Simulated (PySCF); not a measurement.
**SVWN5/STO-6G run of BH3O (SMILES BO)**

What is the vertical singlet–triplet gap of BH3O at SVWN5/STO-6G? 

The results are computed with PySCF 2.14.0.

8 further runs of the same task are left out: 8 set aside as unsound or not needed.

## Step 1: The molecule

BH3O has 5 atoms, charge 0, and is taken as a singlet. SMILES: `BO`. The coordinates come from a PBE0-D4/def2-TZVP relaxation.

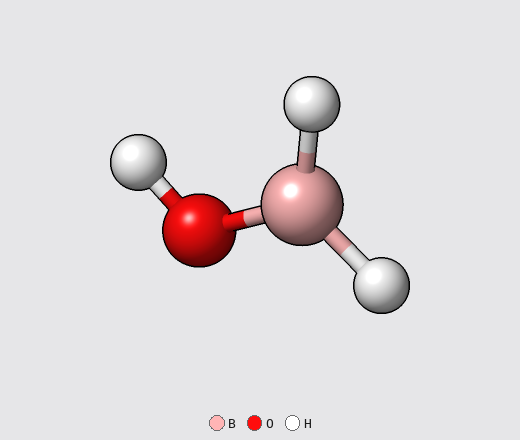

The structure, seen from a chosen angle (boron pink, oxygen red, hydrogen white).

## Step 2: A single-point energy at SVWN5/STO-6G

run.py

```python
from pyscf import gto, dft

mol = gto.M(
    atom='''
B     -0.428212    -0.666695     0.141163
O      0.781402     1.515182     0.653656
H     -1.550142    -1.635558     1.847774
H     -0.360182    -1.566394    -1.942827
H      1.651621     2.214381    -0.778000
''',
    unit='bohr',
    max_memory=1860,
    verbose=4,
    basis='sto-6g',
)

mf = dft.RKS(mol)
mf.xc = 'svwn'
mf.conv_tol = 1e-10
mf.grids.level = 5
mf.kernel()
if not mf.converged:
    mf = mf.newton().run(mf.mo_coeff, mf.mo_occ)

e_final = mf.e_tot
print('E(%s) = %.9f' % ('SVWN5', e_final))
```

Started as:

```console
OMP_NUM_THREADS=1 python run.py
```

Standard output:

```text
PySCF version 2.14.0

[INPUT] num. atoms = 5
[INPUT] num. electrons = 16
[INPUT] charge = 0
[INPUT] spin (= nelec alpha-beta = 2S) = 0
[INPUT] symmetry False subgroup None
[INPUT] Mole.unit = bohr
[INPUT] Symbol           X                Y                Z      unit          X                Y                Z       unit  Magmom
[INPUT]  1 B     -0.226600031842  -0.352799800634   0.074700242625 AA   -0.428212000000  -0.666695000000   0.141163000000 Bohr   0.0
[INPUT]  2 O      0.413500130967   0.801799784796   0.345899858981 AA    0.781402000000   1.515182000000   0.653656000000 Bohr   0.0
[INPUT]  3 H     -0.820299820090  -0.865500020738   0.977799891730 AA   -1.550142000000  -1.635558000000   1.847774000000 Bohr   0.0
[INPUT]  4 H     -0.190600106184  -0.828900008122  -1.028099773160 AA   -0.360182000000  -1.566394000000  -1.942827000000 Bohr   0.0
[INPUT]  5 H      0.874000194277   1.171799961494  -0.411699870096 AA    1.651621000000   2.214381000000  -0.778000000000 Bohr   0.0

nuclear repulsion = 30.4046934633831
number of shells = 9
number of NR pGTOs = 78
number of NR cGTOs = 13
basis = sto-6g
ecp = {}

******** <class 'pyscf.dft.rks.RKS'> ********
method = RKS
initial guess = minao
damping factor = 0
level_shift factor = 0
DIIS = <class 'pyscf.scf.diis.CDIIS'>
diis_start_cycle = 1
diis_space = 8
diis_damp = 0
SCF conv_tol = 1e-10
SCF conv_tol_grad = None
SCF max_cycles = 50
direct_scf = True
direct_scf_tol = 1e-13
XC library pyscf.dft.libxc version 7.0.0
    S. Lehtola, C. Steigemann, M. J.T. Oliveira, and M. A.L. Marques.,  SoftwareX 7, 1–5 (2018)
XC functionals = svwn
    P. A. M. Dirac.,  Math. Proc. Cambridge Philos. Soc. 26, 376 (1930)
    F. Bloch.,  Z. Phys. 57, 545 (1929)
    S. H. Vosko, L. Wilk, and M. Nusair.,  Can. J. Phys. 58, 1200 (1980)
radial grids:
    Treutler-Ahlrichs [JCP 102, 346 (1995); DOI:10.1063/1.469408] (M4) radial grids

becke partition: Becke, JCP 88, 2547 (1988); DOI:10.1063/1.454033
pruning grids: <function nwchem_prune>
grids dens level: 5
symmetrized grids: False
atomic radii adjust function: <function treutler_atomic_radii_adjust>
small_rho_cutoff = 0
Set gradient conv threshold to 1e-05
Initial guess from minao.
tot grids = 156760
init E= -100.676345709984
  HOMO = -0.300725737799876  LUMO = -0.0212071454786625  gap/eV = 7.60609
cycle= 1 E= -100.562932218776  delta_E= 0.113  |g|= 0.476  |ddm|= 2.47
  HOMO = -0.0446349472870087  LUMO = 0.121538894647762  gap/eV = 4.52182
cycle= 2 E= -100.130840855045  delta_E= 0.432  |g|= 1.34  |ddm|= 1.86
  HOMO = -0.164191853802467  LUMO = 0.0831266991821415  gap/eV = 6.72988
cycle= 3 E= -100.636460060186  delta_E= -0.506  |g|= 0.0587  |ddm|= 1.35
  HOMO = -0.173070727696564  LUMO = 0.0649098924364514  gap/eV = 6.47578
cycle= 4 E= -100.638056619122  delta_E= -0.0016  |g|= 0.0214  |ddm|= 0.14
  HOMO = -0.173084843003763  LUMO = 0.0669995003714251  gap/eV = 6.53303
cycle= 5 E= -100.638204858976  delta_E= -0.000148  |g|= 0.00488  |ddm|= 0.0245
  HOMO = -0.173512680749703  LUMO = 0.0666350507835123  gap/eV = 6.53475
cycle= 6 E= -100.638212977531  delta_E= -8.12e-06  |g|= 0.000684  |ddm|= 0.00577
  HOMO = -0.173556915241776  LUMO = 0.0666504256764075  gap/eV = 6.53637
cycle= 7 E= -100.638213128992  delta_E= -1.51e-07  |g|= 7.37e-05  |ddm|= 0.000742
  HOMO = -0.173564056597409  LUMO = 0.0666513207542362  gap/eV = 6.53659
cycle= 8 E= -100.638213130868  delta_E= -1.88e-09  |g|= 3.76e-06  |ddm|= 9.69e-05
  HOMO = -0.173563810643459  LUMO = 0.0666518027917395  gap/eV = 6.53660
cycle= 9 E= -100.638213130875  delta_E= -6.65e-12  |g|= 9.29e-07  |ddm|= 8.5e-06
  HOMO = -0.173563586653367  LUMO = 0.0666518576155416  gap/eV = 6.53660
Extra cycle  E= -100.638213130874  delta_E= 1.11e-12  |g|= 2.04e-06  |ddm|= 3.44e-06
converged SCF energy = -100.638213130874
E(SVWN5) = -100.638213131
```

Wall time 2 s (1 thread of Arm Neoverse V1, shared host); peak memory 0.13 GiB.

## Step 3: The triplet at the same level

calc.py

```python
from pyscf import gto, dft

mol = gto.Mole()
mol.atom = '''
B       -0.226600      -0.352800       0.074700
O        0.413500       0.801800       0.345900
H       -0.820300      -0.865500       0.977800
H       -0.190600      -0.828900      -1.028100
H        0.874000       1.171800      -0.411700
'''
mol.charge = 0
mol.basis = 'sto-6g'
mol.verbose = 4
mol.max_memory = 1860
mol.spin = 2
mol.build()

calc0 = dft.UKS(mol, xc='svwn')
calc0.grids.level = 5
calc0.conv_tol = 1e-10
calc0.kernel()
if not calc0.converged:
    calc0 = calc0.newton().run(calc0.mo_coeff, calc0.mo_occ)

etot = calc0.e_tot
print('E = %.10f Eh' % etot)
```

Started as:

```console
OMP_NUM_THREADS=1 python calc.py
```

Standard output:

```text
PySCF version 2.14.0

[INPUT] num. atoms = 5
[INPUT] num. electrons = 16
[INPUT] charge = 0
[INPUT] spin (= nelec alpha-beta = 2S) = 2
[INPUT] symmetry False subgroup None
[INPUT] Mole.unit = angstrom
[INPUT] Symbol           X                Y                Z      unit          X                Y                Z       unit  Magmom
[INPUT]  1 B     -0.226600000000  -0.352800000000   0.074700000000 AA   -0.428211939826  -0.666695376747   0.141162541505 Bohr   0.0
[INPUT]  2 O      0.413500000000   0.801800000000   0.345900000000 AA    0.781401752508   1.515182406676   0.653656266487 Bohr   0.0
[INPUT]  3 H     -0.820300000000  -0.865500000000   0.977800000000 AA   -1.550142339981  -1.635557960811   1.847774204600 Bohr   0.0
[INPUT]  4 H     -0.190600000000  -0.828900000000  -1.028100000000 AA   -0.360181799342  -1.566393984652  -1.942827428665 Bohr   0.0
[INPUT]  5 H      0.874000000000   1.171800000000  -0.411700000000 AA    1.651620632870   2.214381072765  -0.778000245483 Bohr   0.0

nuclear repulsion = 30.4046879689809
number of shells = 9
number of NR pGTOs = 78
number of NR cGTOs = 13
basis = sto-6g
ecp = {}

******** <class 'pyscf.dft.uks.UKS'> ********
method = UKS
initial guess = minao
damping factor = 0
level_shift factor = 0
DIIS = <class 'pyscf.scf.diis.CDIIS'>
diis_start_cycle = 1
diis_space = 8
diis_damp = 0
SCF conv_tol = 1e-10
SCF conv_tol_grad = None
SCF max_cycles = 50
direct_scf = True
direct_scf_tol = 1e-13
number electrons alpha = 9  beta = 7
XC library pyscf.dft.libxc version 7.0.0
    S. Lehtola, C. Steigemann, M. J.T. Oliveira, and M. A.L. Marques.,  SoftwareX 7, 1–5 (2018)
XC functionals = svwn
    P. A. M. Dirac.,  Math. Proc. Cambridge Philos. Soc. 26, 376 (1930)
    F. Bloch.,  Z. Phys. 57, 545 (1929)
    S. H. Vosko, L. Wilk, and M. Nusair.,  Can. J. Phys. 58, 1200 (1980)
radial grids:
    Treutler-Ahlrichs [JCP 102, 346 (1995); DOI:10.1063/1.469408] (M4) radial grids

becke partition: Becke, JCP 88, 2547 (1988); DOI:10.1063/1.454033
pruning grids: <function nwchem_prune>
grids dens level: 5
symmetrized grids: False
atomic radii adjust function: <function treutler_atomic_radii_adjust>
small_rho_cutoff = 0
Set gradient conv threshold to 1e-05
tot grids = 156760
init E= -100.676345215675
[... the frontier-level lines of each cycle are left out ...]


cycle= 1 E= -100.303057991962  delta_E= 0.373  |g|= 0.334  |ddm|= 1.99


cycle= 2 E= -99.9213556662129  delta_E= 0.382  |g|= 0.802  |ddm|= 1.39


cycle= 3 E= -100.38879434924  delta_E= -0.467  |g|= 0.0496  |ddm|= 1.05


cycle= 4 E= -100.389168089003  delta_E= -0.000374  |g|= 0.0471  |ddm|= 0.166


cycle= 5 E= -100.391202238966  delta_E= -0.00203  |g|= 0.00718  |ddm|=  0.1


cycle= 6 E= -100.391278530144  delta_E= -7.63e-05  |g|= 0.00187  |ddm|= 0.0237


cycle= 7 E= -100.39128331726  delta_E= -4.79e-06  |g|= 0.000576  |ddm|= 0.00415


cycle= 8 E= -100.391283629276  delta_E= -3.12e-07  |g|= 7.3e-05  |ddm|= 0.00112


cycle= 9 E= -100.391283635849  delta_E= -6.57e-09  |g|= 8.57e-06  |ddm|= 0.000144


cycle= 10 E= -100.391283635923  delta_E= -7.48e-11  |g|= 2.19e-07  |ddm|= 1.56e-05


Extra cycle  E= -100.391283635923  delta_E= 2.84e-14  |g|= 1.33e-07  |ddm|= 7.32e-07
converged SCF energy = -100.391283635923  <S^2> = 2.0003474  2S+1 = 3.0002316
E = -100.3912836359 Eh
```

Wall time 2.6 s (1 thread of Arm Neoverse V1, shared host); peak memory 0.13 GiB.

## Step 4: Outcome

At SVWN5/STO-6G:

| quantity | value |
| --- | --- |
| singlet: total energy | -100.63821 Eh |
| singlet: dipole moment | 1.96 D |
| singlet: HOMO energy | -4.72 eV |
| singlet: LUMO energy | 1.81 eV |
| singlet: HOMO–LUMO gap | 6.54 eV |
| triplet: total energy | -100.39128 Eh |
| triplet: dipole moment | 2.11 D |
| triplet: ⟨S²⟩ | 2.000 |
| vertical energy of the triplet above the singlet | 6.719 eV |

**Reading.** At this shape the triplet lies 6.72 eV (155 kcal/mol) above the singlet. In a minimal basis such a difference can be off by several eV, whatever the method.
